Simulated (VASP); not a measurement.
# The crystal structure of TiC

TiC (space group Fm3̄m, No. 225), a = 4.326 Å. This is the relaxed structure, by r²SCAN with rVV10 dispersion in VASP.

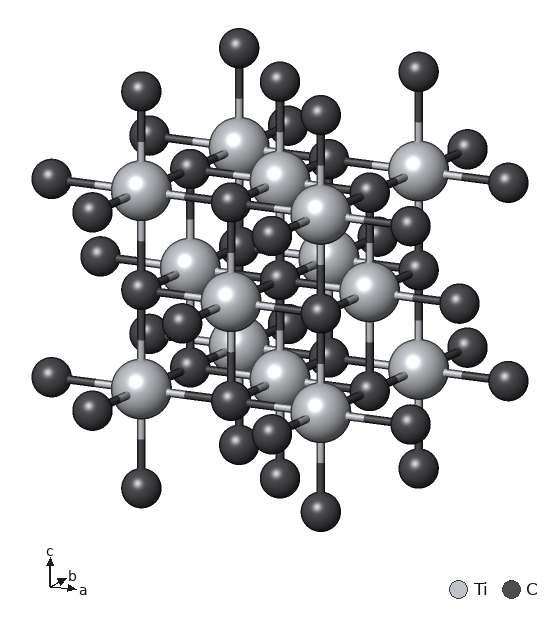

Atoms beyond the cell are drawn where they complete the neighbours of those inside.

**By how many C atoms is Ti surrounded, and in which shape?** Six C, at the corners of a regular octahedron, 2.16 Å away.

**And seen from C: to which atoms is it bound?** To six Ti.

**Which formula do these two numbers give?** Each Ti has 6 bonds to C and each C has 6 to Ti, so there is 6/6 = 1 C for each Ti: TiC.

The run (VASP, cell relaxation, r2SCAN+rVV10, TiC, 2 atoms, k-mesh 8×8×8, cutoff 560 eV) took 63 s on 2 MPI ranks of Intel Xeon 6975P-C (Granite Rapids), shared host.
